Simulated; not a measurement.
# WSi₂: Eliashberg function

WSi₂ in the tetragonal space group I4/mmm, with a = 3.229 Å and c = 7.869 Å. Computed with PBE: phonons by linear response on 6 × 6 × 6 wavevectors and couplings interpolated to a 24 × 24 × 24 mesh, at the computed lattice constants.

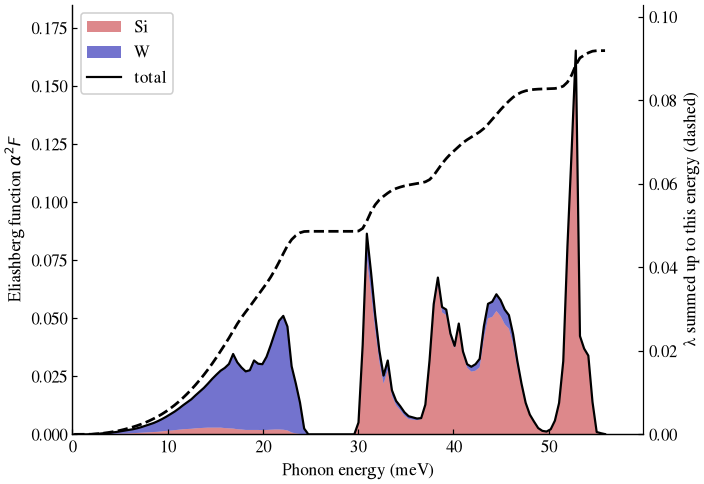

α²F counts the phonons at each energy, weighted by how strongly they scatter electrons at the Fermi level; λ is twice the integral of α²F(ω)/ω. The dashed line ends at λ = 0.09. Half of it comes from phonons under 22.8 meV, although α²F peaks at 52.8 meV: each phonon counts with one over its energy. W accounts for 51 % of λ. The logarithmic mean of the phonon energies, weighted by the coupling, is 24.3 meV. The density of states at the Fermi level is 0.11 per eV, spin and cell. Halving the mesh of the coupling within this run changes λ by 2 %, so it is settled no better than that.

Spin–orbit coupling is left out; with W in the crystal it can change these values noticeably.

Run time: 6 min on 1 × NVIDIA GB200 (shared by up to 2 runs) with 16 threads of Arm Neoverse V2, shared host (DFPT phonons and electron-phonon coupling, PBE, Si2W, 3 atoms, k-mesh 18×18×18, cutoff 420 eV, q-mesh 6×6×6, dense mesh 24×24×24).
